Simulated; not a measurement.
# V_La in LaOF (R-3m): charge-transition levels and formation energies

Aim: at which Fermi levels does V_La in LaOF (R-3m) change its charge? The model is a cell of 36 host atoms with 1 La taken out.

Main program and level: unnamed code; place-levels on PBEsol runs: charge-transition levels and formation energies with image-charge correction and potential alignment at the atomic sites.

**1. The structure**

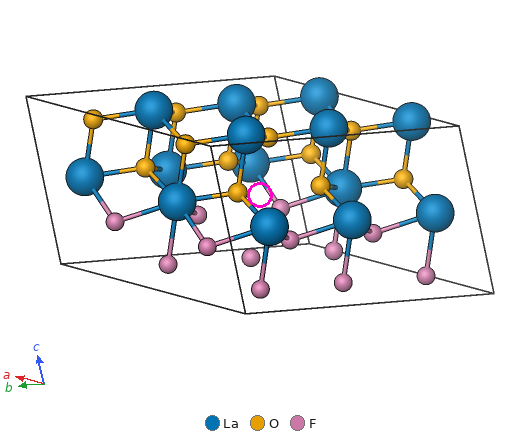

The starting structure, seen from a free direction (lanthanum blue, oxygen orange, fluorine pink). A ring marks the centre wherever it is empty. Bonds to atoms that aren't drawn are left out. Some periodic images of atoms are drawn too.

The cell holds 35 atoms: 11 La, 12 O and 12 F. Its edges and angles: a = 8.026 Å, b = 12.040 Å, c = 7.079 Å, α = 73.5°, β = 73.5°, γ = 60.0°. It derives from LaOF (space group R-3m). Nearest the centre at fractional (0.371, 0.581, 0.775): O9 at 2.38 Å, O26 at 2.40 Å, O14 at 2.40 Å, O8 at 2.40 Å, F34 at 2.56 Å, F28 at 2.56 Å, F16 at 2.56 Å, F11 at 2.59 Å.

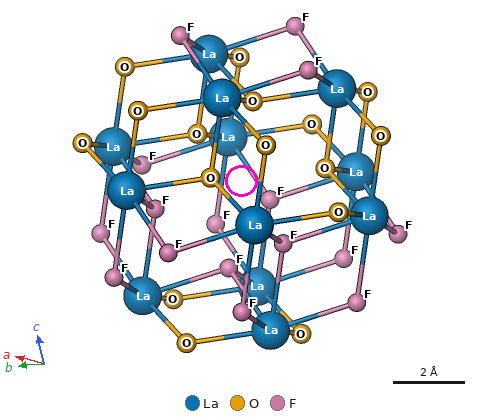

The atoms within 5 Å of the centre. A ring marks the centre wherever it is empty.

Screening for the image-charge correction: ε∞ = (3.78, 3.78, 3.47), ε0 = (15.02, 15.02, 13.46), computed on the host (DFPT, PBEsol).

The cell's shortest repeat is 7.1 Å.

**2. What was run first**

A transition level is the Fermi level at which two charge states cost the same, so each charge needs its own total energy, at its own relaxed structure.

Each atom starts 0.05 Å or so off its site in a random direction. Forces are taken at one point at (¼, ¼, ¼). The cell holds 3 electrons more than the neutral one, with a uniform background that keeps it neutral on the whole.

One state's input; the others differ in charge, spin, start and seed, and in occupations where the table says so.

Contents of qm3.relax/input.yaml:

```yaml
crystal:
  lattice:
    - [-4.01323028, 6.95111876, 0.0]
    - [-12.03969085, 0.0, 0.0]
    - [-2.00661514, 1.15851979, 6.68937331]
  atoms:
    - { symbol: La, position: [0.12912111, 0.08608074, 0.22527337] }
    - { symbol: La, position: [0.37087889, 0.2472526, 0.77472663] }
    - { symbol: O, position: [0.1884472, 0.12563147, 0.86931681] }
    - { symbol: O, position: [0.3115528, 0.20770187, 0.13068319] }
    - { symbol: F, position: [0.06449263, 0.04299509, 0.6130442] }
    - { symbol: F, position: [0.43550737, 0.29033824, 0.3869558] }
    - { symbol: La, position: [0.12912111, 0.41941407, 0.22527337] }
    - { symbol: O, position: [0.1884472, 0.4589648, 0.86931681] }
    - { symbol: O, position: [0.3115528, 0.5410352, 0.13068319] }
    - { symbol: F, position: [0.06449263, 0.37632842, 0.6130442] }
    - { symbol: F, position: [0.43550737, 0.62367158, 0.3869558] }
    - { symbol: La, position: [0.12912111, 0.7527474, 0.22527337] }
    - { symbol: La, position: [0.37087889, 0.91391926, 0.77472663] }
    - { symbol: O, position: [0.1884472, 0.79229813, 0.86931681] }
    - { symbol: O, position: [0.3115528, 0.87436853, 0.13068319] }
    - { symbol: F, position: [0.06449263, 0.70966176, 0.6130442] }
    - { symbol: F, position: [0.43550737, 0.95700491, 0.3869558] }
    - { symbol: La, position: [0.62912111, 0.08608074, 0.22527337] }
    - { symbol: La, position: [0.87087889, 0.2472526, 0.77472663] }
    - { symbol: O, position: [0.6884472, 0.12563147, 0.86931681] }
    - { symbol: O, position: [0.8115528, 0.20770187, 0.13068319] }
    - { symbol: F, position: [0.56449263, 0.04299509, 0.6130442] }
    - { symbol: F, position: [0.93550737, 0.29033824, 0.3869558] }
    - { symbol: La, position: [0.62912111, 0.41941407, 0.22527337] }
    - { symbol: La, position: [0.87087889, 0.58058593, 0.77472663] }
    - { symbol: O, position: [0.6884472, 0.4589648, 0.86931681] }
    - { symbol: O, position: [0.8115528, 0.5410352, 0.13068319] }
    - { symbol: F, position: [0.56449263, 0.37632842, 0.6130442] }
    - { symbol: F, position: [0.93550737, 0.62367158, 0.3869558] }
    - { symbol: La, position: [0.62912111, 0.7527474, 0.22527337] }
    - { symbol: La, position: [0.87087889, 0.91391926, 0.77472663] }
    - { symbol: O, position: [0.6884472, 0.79229813, 0.86931681] }
    - { symbol: O, position: [0.8115528, 0.87436853, 0.13068319] }
    - { symbol: F, position: [0.56449263, 0.70966176, 0.6130442] }
    - { symbol: F, position: [0.93550737, 0.95700491, 0.3869558] }
  host:
    repeats: [2, 3, 1]
    atoms:
      - { symbol: La, position: [0.25824221, 0.25824221, 0.22527337] }
      - { symbol: La, position: [0.74175779, 0.74175779, 0.77472663] }
      - { symbol: O, position: [0.3768944, 0.3768944, 0.86931681] }
      - { symbol: O, position: [0.6231056, 0.6231056, 0.13068319] }
      - { symbol: F, position: [0.12898527, 0.12898527, 0.6130442] }
      - { symbol: F, position: [0.87101473, 0.87101473, 0.3869558] }
total_charge: -3
basis:
  ecutwfc: 420
  xc_grid: 2
hamiltonian:
  xc: pbesol
kpoints:
  mp_grid: { grid: [1, 1, 1], shift: [0.25, 0.25, 0.25] }
scf:
  occupations: { method: fixed }
  max_iter: 80
output:
  forces: true
  charged_corrections:
    epsilon: [3.78, 3.78, 3.47]
    static_epsilon: [15.02, 15.02, 13.46]
    defect_position: [0.370951, 0.580634, 0.774294]
relax:
  f_tol: 0.02
  max_steps: 80
  random_displacement: { amplitude: 0.05, seed: 7794 }
checkpoint:
  write: "../qm3.relax.run"
  compress: false
  write_wavefunctions: true
  write_every: 100000
```

On the command line:

```bash
$ dft run input.yaml --threads 4 --pin off --max-ram 6594MiB --backend cpu --events-out ev --progress --plain --runs-dir out
```

The run of this state that the levels use, under PBEsol:

Contents of qm3.point/input.yaml:

```yaml
crystal:
  checkpoint: "../qm3.relax.run"
  host: checkpoint
total_charge: -3
basis:
  ecutwfc: 420
  xc_grid: 2
hamiltonian:
  xc: pbesol
kpoints:
  mp_grid: { grid: [1, 1, 1], shift: [0.25, 0.25, 0.25] }
scf:
  occupations: { method: fermi_dirac, width: 0.01 }
  max_iter: 80
output:
  forces: true
  eigenvalues: true
  charged_corrections:
    epsilon: [3.78, 3.78, 3.47]
    static_epsilon: [15.02, 15.02, 13.46]
    defect_position: [0.370951, 0.580634, 0.774294]
  eigenstates: { localisation: true }
  populations: true
  band_densities: [{ bands: [v1, v1] }, { bands: [c1, c1] }]
  write_density: true
  write_potential: true
  volumetric_format: npy
  elf: true
checkpoint:
  read: "../qm3.relax.run"
  write: "../qm3.point.run"
  compress: false
  write_wavefunctions: false
  write_every: 100000
```

Relaxations under PBEsol at one point at (¼, ¼, ¼); times on 4 threads of Arm Neoverse V1, shared host:

| charge | moment (μB) | occupations | outcome | steps | largest displacement against the far atoms (Å) | time |
| --- | --- | --- | --- | --- | --- | --- |
| −3 | 0 | fixed | converged | 6 | 0.31 | 34 s |
| −2 | 1 | fixed | converged | 15 | 0.30 | 4.5 min |
| −1 | 0 | fixed | not converged | - | - | 23 s |
| −1 | 0 | fermi-dirac | converged | 8 | 0.30 | 62 s |
| −1 | 2 | fixed | converged | 8 | 0.28 | 2.2 min |
| 0 | 1 | fixed | converged | 11 | 0.28 | 3.6 min |
| 0 | 3 | fixed | converged | 8 | 0.26 | 2.3 min |
| +1 | 0 | fixed | not converged | 1 | - | 38 s |
| +1 | 0 | fermi-dirac | converged | 10 | 0.32 | 87 s |
| +1 | 2 | fixed | converged | 8 | 0.23 | 2.6 min |

Single points under PBEsol at one point at (¼, ¼, ¼); times on 4 threads of Arm Neoverse V1, shared host:

| charge | moment (μB) | occupations | outcome | time |
| --- | --- | --- | --- | --- |
| −3 | 0 | fermi-dirac | converged | 7.7 s |
| −2 | 1 | fermi-dirac | converged | 29 s |
| −1 | 0 | fermi-dirac | converged | 6.9 s |
| −1 | 2 | fermi-dirac | converged | 18 s |
| 0 | 1 | fermi-dirac | converged | 20 s |
| 0 | 3 | fermi-dirac | converged | 20 s |
| +1 | 0 | fermi-dirac | converged | 5.3 s |
| +1 | 2 | fermi-dirac | converged | 17 s |

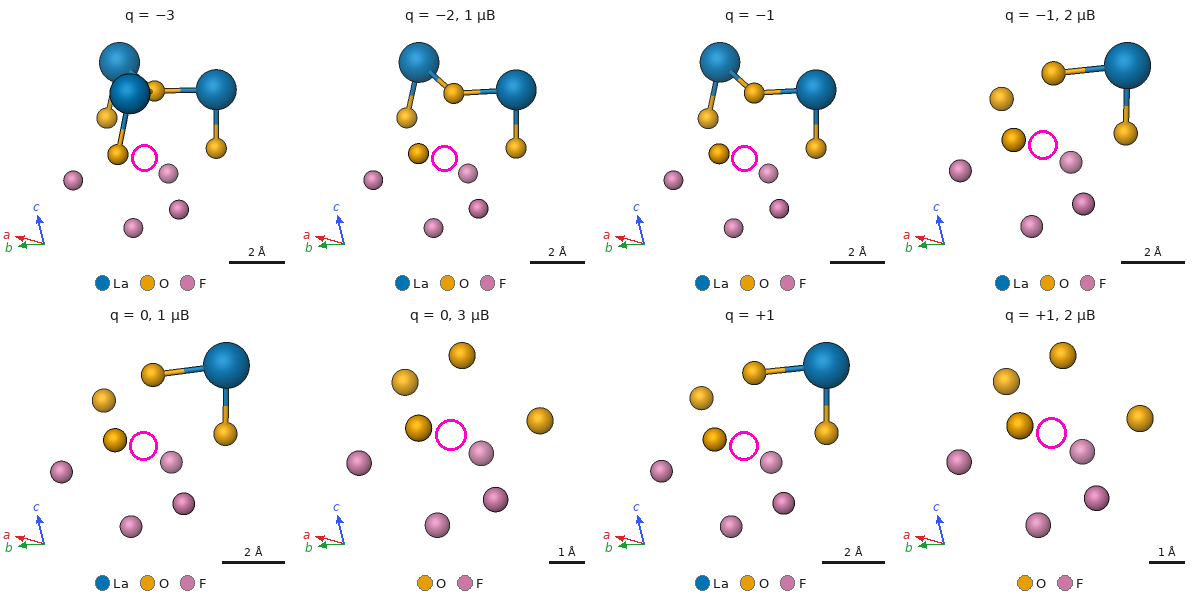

The structures near the centre after relaxation with PBEsol, by charge. A ring marks the centre wherever it is empty. Bonds to atoms that aren't drawn are left out.

Distances (Å) from the ideal centre to the nearest atoms after relaxation with PBEsol:

| charge | moment (μB) | 1. | 2. | 3. | 4. | 5. | 6. |
| --- | --- | --- | --- | --- | --- | --- | --- |
| −3 | 0 | O 2.63 | O 2.68 | O 2.68 | O 2.72 | F 2.74 | F 2.76 |
| −2 | 1 | O 2.55 | O 2.67 | O 2.70 | O 2.70 | F 2.75 | F 2.76 |
| −1 | 0 | O 2.57 | O 2.64 | O 2.68 | O 2.69 | F 2.77 | F 2.78 |
| −1 | 2 | O 2.44 | O 2.61 | O 2.65 | O 2.68 | F 2.76 | F 2.78 |
| 0 | 1 | O 2.43 | O 2.54 | O 2.62 | O 2.68 | F 2.77 | F 2.77 |
| 0 | 3 | O 2.42 | O 2.62 | O 2.63 | O 2.64 | F 2.76 | F 2.77 |
| +1 | 0 | O 2.50 | O 2.67 | O 2.68 | O 2.72 | F 2.76 | F 2.76 |
| +1 | 2 | O 2.35 | O 2.56 | O 2.58 | O 2.59 | F 2.77 | F 2.78 |

**3. Placing the levels, PBEsol**

A charged cell interacts with its images and the background, and its potential has another zero than the host's. place-levels removes the first by a point-charge model, screened by the static dielectric constant since the ions have relaxed around the charge, and the second by comparing potentials at atoms far from the defect.

The host is a run of the defect-free crystal in the same cutoffs, grids and k-points, so that basis and sampling errors cancel in part in the differences. The host is run in a cell of 6 atoms on a matching mesh. Its band edges are searched through the zone by a band path, so the gap is smaller than, or equal to, that on the mesh. Chemical potentials are energies per atom of La (dhcp), run with the same functional and cutoff.

Contents of levels.point.yaml:

```yaml
host:
  run: host.point.run
states: [qm3.point.run, qm2_M1.point.run, qm1.point.run, qm1_M2.point.run, q0_M1.point.run, q0_M3.point.run, qp1.point.run, qp1_M2.point.run]
geometry_from:
  qm3.point.run: qm3.relax.run
  qm2_M1.point.run: qm2_M1.relax.run
  qm1.point.run: qm1.relax_smeared.run
  qm1_M2.point.run: qm1_M2.relax.run
  q0_M1.point.run: q0_M1.relax.run
  q0_M3.point.run: q0_M3.relax.run
  qp1.point.run: qp1.relax_smeared.run
  qp1_M2.point.run: qp1_M2.relax.run
  host.point.run: host.relax.run
chemical_potentials:
  La:
    energy: -6161.276904
    dataset: "<sha256 of the dataset>"
```

On the command line:

```bash
$ dft place-levels levels.point.yaml -- --threads 4 --pin off --max-ram 6594MiB
```

Numbers of over 12 decimals in the logs are rounded to 6 here.

What it wrote:

```text
[... repeated set-up lines and file paths are left out, and long positions are rounded to six places ...]
(+1/0) 0.000 eV above the valence edge (-0.326 eV without the band-filling correction), 4.215 eV under the conduction edge; not on the lower envelope
(0/-1) 0.037 eV beneath the valence edge (-0.047 eV without the band-filling correction), in the valence band; not on the lower envelope
(-1/-2) 0.253 eV above the valence edge, 3.962 eV under the conduction edge
(-2/-3) 0.457 eV above the valence edge, 3.758 eV under the conduction edge
(+1/-1) 0.018 eV beneath the valence edge (-0.186 eV without the band-filling correction), in the valence band: charges between them are lowest nowhere
formation energy of charge +1: +14.185 eV with the Fermi level at the valence edge
formation energy of charge 0: +14.185 eV with the Fermi level at the valence edge
formation energy of charge -1: +14.149 eV with the Fermi level at the valence edge
formation energy of charge -2: +14.402 eV with the Fermi level at the valence edge
formation energy of charge -3: +14.859 eV with the Fermi level at the valence edge
  edges by pbesol, gap 4.215 eV; the host is sampled to repeats of 9.07 Å
  the defect's cells are sampled to repeats of 9.07 Å, like sampling
  charge +1: -84178.9683 eV with its correction of -1.058 eV, at epsilon [15.02, 15.02, 13.46], aligned at sites: -1.2238 eV, mean over 27 atomic sites at or beyond 3.54 Å from the host's site at [0.3709, 0.5806, 0.7747] by the defect at [0.3710, 0.5806, [...]
  charge 0: +0.000 eV for its dipole among its images, +0.000 omitted
  charge -1: -84162.3875 eV with its correction of +1.176 eV, at epsilon [15.02, 15.02, 13.46], aligned at sites: -1.0100 eV, mean over 27 atomic sites at or beyond 3.54 Å from the host's site at [0.3709, 0.5806, 0.7747] by the defect at [0.3710, 0.5806, [...]
  charge -2: -84153.6576 eV with its correction of +2.487 eV, at epsilon [15.02, 15.02, 13.46], aligned at sites: -0.9113 eV, mean over 27 atomic sites at or beyond 3.54 Å from the host's site at [0.3709, 0.5806, 0.7747] by the defect at [0.3710, 0.5806, [...]
  states[1] (qm2_M1.point.run): levels filled in part (TS 0.004 eV): its energy is of no whole electron's
  charge -3: -84144.7237 eV with its correction of +3.948 eV, at epsilon [15.02, 15.02, 13.46], aligned at sites: -0.8179 eV, mean over 27 atomic sites at or beyond 3.54 Å from the host's site at [0.3709, 0.5806, 0.7747] by the defect at [0.3710, 0.5806, [...]
  charge +1: states[6] (qp1.point.run) stands 0.325 eV higher, with a moment of 0.00 μB against 2.00
  states[6] (qp1.point.run): levels filled in part (TS 0.022 eV): its energy is of no whole electron's
  charge 0: states[4] (q0_M1.point.run) stands 0.069 eV higher, with a moment of 1.00 μB against 3.00
  charge -1: states[2] (qm1.point.run) stands 0.209 eV higher, with a moment of 0.00 μB against 2.00
  states[2] (qm1.point.run): levels filled in part (TS 0.016 eV): its energy is of no whole electron's
  of states[7] (qp1_M2.point.run): how wide its charge is, is not read beside other atoms or cores, and a band state would take no correction. [...]
  of states[5] (q0_M3.point.run): a band-filling correction moves a carrier to the host's band edge, which changes its energy by -0.011 eV; [...]
  of states[3] (qm1_M2.point.run): how wide its charge is, is not read beside other atoms or cores, and a band state would take no correction. [...]
  of states[1] (qm2_M1.point.run): how wide its charge is, is not read beside other atoms or cores, and a band state would take no correction. [...]
  of states[0] (qm3.point.run): how wide its charge is, is not read beside other atoms or cores, and a band state would take no correction. [...]
  of states[6] (qp1.point.run): how wide its charge is, is not read beside other atoms or cores, and a band state would take no correction. [...]
  of states[4] (q0_M1.point.run): 4 of its atoms bear a moment where their sites in the host bear none, a quarter or more of an element's: the host was run without spin, so run it with spin
  of states[2] (qm1.point.run): how wide its charge is, is not read beside other atoms or cores, and a band state would take no correction. [...]
```

It took 0.39 s on 4 threads of Arm Neoverse V1, shared host.

Levels between the charges placed, in eV above the valence top:

|  | gap (eV) | (+1/0) | (0/−1) | (−1/−2) | (−2/−3) |
| --- | --- | --- | --- | --- | --- |
| PBEsol | 4.21 | 0.00 | -0.04 | 0.25 | 0.46 |

Corrections by state:

| charge | moment (μB) | image terms and alignment (eV) | band filling (eV) | ε used | over the lowest of its charge, as the program ranks them, band filling apart (eV) |
| --- | --- | --- | --- | --- | --- |
| +1 | 2.0 | -1.058 | -0.336 | principal values (13.46, 15.02, 15.02) | 0.000 |
| 0 | 3.0 | 0.000 | -0.011 | - | 0.000 |
| −1 | 2.0 | 1.176 | - | principal values (13.46, 15.02, 15.02) | 0.000 |
| −2 | 1.0 | 2.487 | - | principal values (13.46, 15.02, 15.02) | 0.000 |
| −3 | 0.0 | 3.948 | - | principal values (13.46, 15.02, 15.02) | 0.000 |
| +1 | 0.0 | -1.112 | - | principal values (13.46, 15.02, 15.02) | 0.325 |
| 0 | 1.0 | 0.000 | - | - | 0.069 |
| −1 | 0.0 | 1.224 | - | principal values (13.46, 15.02, 15.02) | 0.209 |

From the program's caveats on the states, each cut to its opening words:

- charge +1 (2 μB), −1 (2 μB), −2 (1 μB), −3, +1, −1: how wide its charge is, is not read beside other atoms or cores, and a band state would take no correction
- charge +1 (2 μB): a band-filling correction moves a carrier to the host's band edge, which changes its energy by -0.336 eV
- charge +1 (2 μB), 0 (3 μB), 0 (1 μB): 4 of its atoms bear a moment where their sites in the host bear none, a quarter or more of an element's: the host was run without spin, so run it with spin
- charge +1 (2 μB), −1 (2 μB): flagged: stability check not made
- charge 0 (3 μB): a band-filling correction moves a carrier to the host's band edge, which changes its energy by -0.011 eV
- charge 0 (3 μB): its displacements don't fall off away from the defect: farther atoms stand 0.044 Å off the host's places
- charge −1 (2 μB), +1: its displacements don't fall off away from the defect: farther atoms stand 0.055 Å off the host's places
- charge −2 (1 μB): its displacements don't fall off away from the defect: farther atoms stand 0.066 Å off the host's places
- charge −3: its alignment with the host at atomic sites is doubtful: the mean over the far sites moves by -0.0524 eV from their farther parts to their nearer, more than [...]
- charge −3: its displacements don't fall off away from the defect: farther atoms stand 0.071 Å off the host's places
- charge +1: its alignment with the host at atomic sites is doubtful: the mean over the far sites moves by +0.0918 eV from their farther parts to their nearer, more than [...]
- charge −1: its displacements don't fall off away from the defect: farther atoms stand 0.065 Å off the host's places

Chemical potentials of the elements' reference phases, run alike. Formation energies (elemental references), with the Fermi level at the valence top and at the conduction bottom (gap 4.21 eV):

| charge | at valence top (eV) | at conduction bottom (eV) | correction included (eV) |
| --- | --- | --- | --- |
| +1 | 14.19 | 18.40 | -1.39 |
| 0 | 14.19 | 14.19 | -0.01 |
| −1 | 14.15 | 9.93 | 1.18 |
| −2 | 14.40 | 5.97 | 2.49 |
| −3 | 14.86 | 2.21 | 3.95 |

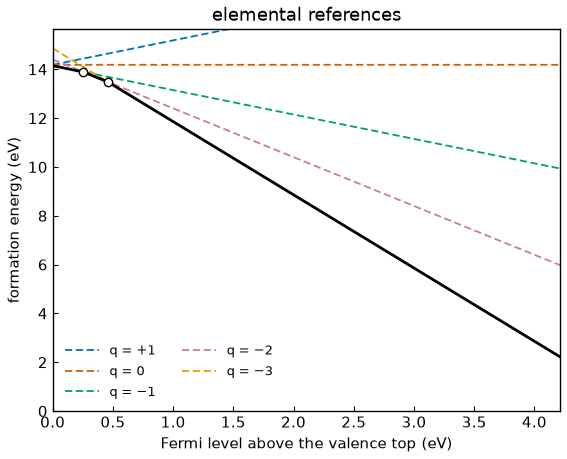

Formation energy against Fermi level; the thick line follows the lowest charge state and circles mark the transition levels.

Transition levels lie at 0.25 eV (−1/−2) and 0.46 eV (−2/−3) above the valence top.

**4. Another choice**

The levels are placed again with one choice changed, to see how much they rest on it.

levels.try0.yaml is levels.point.yaml with these lines changed:

```diff
+epsilon: [3.78, 3.78, 3.47]
+static_epsilon: [3.78, 3.78, 3.47]
```

On the command line:

```bash
$ dft place-levels levels.try0.yaml -- --threads 4 --pin off --max-ram 6594MiB
```

What it wrote:

```text
[...]
(0/-1) 0.279 eV above the valence edge, 3.936 eV under the conduction edge
(-1/-2) 1.232 eV above the valence edge, 2.982 eV under the conduction edge
(-2/-3) 2.092 eV above the valence edge, 2.122 eV under the conduction edge
formation energy of charge +1: +14.204 eV with the Fermi level at the valence edge
formation energy of charge 0: +14.196 eV with the Fermi level at the valence edge
formation energy of charge -1: +14.475 eV with the Fermi level at the valence edge
formation energy of charge -2: +15.707 eV with the Fermi level at the valence edge
formation energy of charge -3: +17.799 eV with the Fermi level at the valence edge
  edges by pbesol, gap 4.215 eV; the host is sampled to repeats of 9.07 Å
[... the lines on each state left out ...]
```

Elapsed: 0.39 s, on 4 threads of Arm Neoverse V1, shared host.

The change: the electronic dielectric constant for relaxed ions.

Levels in eV above the valence top; the changed ones are not the defect's:

|  | gap (eV) | (+1/0) | (0/−1) | (−1/−2) | (−2/−3) |
| --- | --- | --- | --- | --- | --- |
| changed | 4.21 | -0.01 | 0.28 | 1.23 | 2.09 |
| as set up | 4.21 | 0.00 | -0.04 | 0.25 | 0.46 |

The largest shift is 1.64 eV, band-filling terms included.

**5. Results**

```yaml
gap_of_the_host: 4.21 eV (PBEsol)
level_plus_1_over_0: 0.00 eV above the valence top, not a change between lowest states (-0.33 eV above the valence top without the band-filling term)
level_0_minus_1: 0.04 eV below the valence top, not a change between lowest states (-0.05 eV above the valence top without the band-filling term)
level_minus_1_minus_2: 0.25 eV above the valence top
level_minus_2_minus_3: 0.46 eV above the valence top
lowest_of_the_charges_placed_just_above_the_valence_top_0p02_ev: −1
lowest_of_the_charges_placed_just_below_the_conduction_bottom_0p02_ev: −3
lowest_formation_energy_at_mid_gap_of_the_charges_run_elemental_references: 8.54 eV
```

What this shows: Of the charges placed (−3, −2, −1, 0 and +1), the lowest changes at 0.25 eV (−1/−2) and 0.46 eV (−2/−3) above the valence top, in a gap of 4.21 eV. (−1/−2) and (−2/−3) lie nearer to a band edge than the share of the finite-size correction in them (1.31 and 1.46 eV), and that correction holds for a localised charge alone. Charges below −3 were not placed, so these runs say nothing of levels that involve them. States placed: +1 at 2 μB and 0 μB; 0 at 3 μB and 1 μB; −1 at 2 μB and 0 μB; −2 at 1 μB; −3 at 0 μB. Other spin states or structures, where not listed, weren't placed. The program finds carriers beyond a band edge of the host and adds a band-filling term at charge 0 (-0.01 eV) and +1 (-0.34 eV); steps to such a charge show no bound level, and a defect level inside a band would be read the same way. Corrections reach 3.9 eV, so the cell is small for these charges and their levels are rough. Levels were also placed, and are left out here, under r2SCAN at 1x1x1 shifted 0.25 0.25 0.25, since its corrections are too large to trust. The program doubts the alignment of potentials for at least one state, a sign that the cell is small. Keep in mind: one k-point off the zone centre stands for the whole zone; the images are only 7.1 Å apart; PBEsol makes the gap too small and tends to spread out bound carriers; where a gas molecule sets a chemical potential or the host's formation energy, its binding is uncorrected; spin–orbit coupling, which can matter with heavy atoms, is left out.

[Logs are printed without paths, hosts, clocks, repeated set-up lines and the standing remarks that a program may print on its own settings, such as how far it seeks lower states.]

[Hosts, paths, dates, database ids (printed as entryN), source tags and the programs' standing remarks are cut or masked in the printed files.]

[Where a table of states has a column of steps, it counts the stored structures, which are thinned; the runs took as many ionic steps or more.]

[A defect's name tells the site on which it was built; relaxed atoms can leave that site.]

[For some hosts the program warned that the k-mesh of the response run may be too coarse for force constants and the static dielectric constant; such warnings are not shown here.]
